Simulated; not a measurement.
# Magnetic order in a calculation of Cs₂CoCl₄

Cs₂CoCl₄ in the orthorhombic space group Pnma. Collinear spins, PBEsol+U. Arrows show the moments; their direction in space is only a way to draw them. Other atoms are drawn small. Thin lines mark a cell that repeats in the calculation.

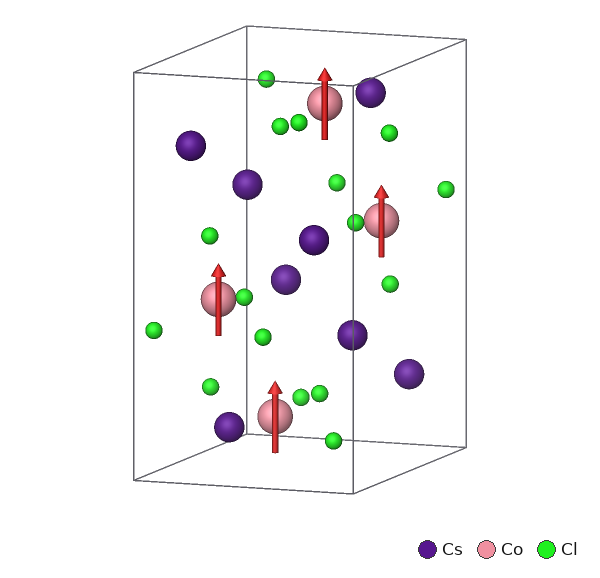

The Co atoms carry 2.48 μB each, as the program attributes them to the atoms. All Co moments point the same way: the order is ferromagnetic. Whether this order is the lowest in energy takes runs of other orders to tell.

Run time: 16 s on 1 × NVIDIA GB200 (shared by up to 2 runs) with 32 threads of Arm Neoverse V2, shared host (SCF, PBEsol+U, spin-polarised, Cs2CoCl4, 28 atoms, k-mesh 4×4×2, cutoff 420 eV).
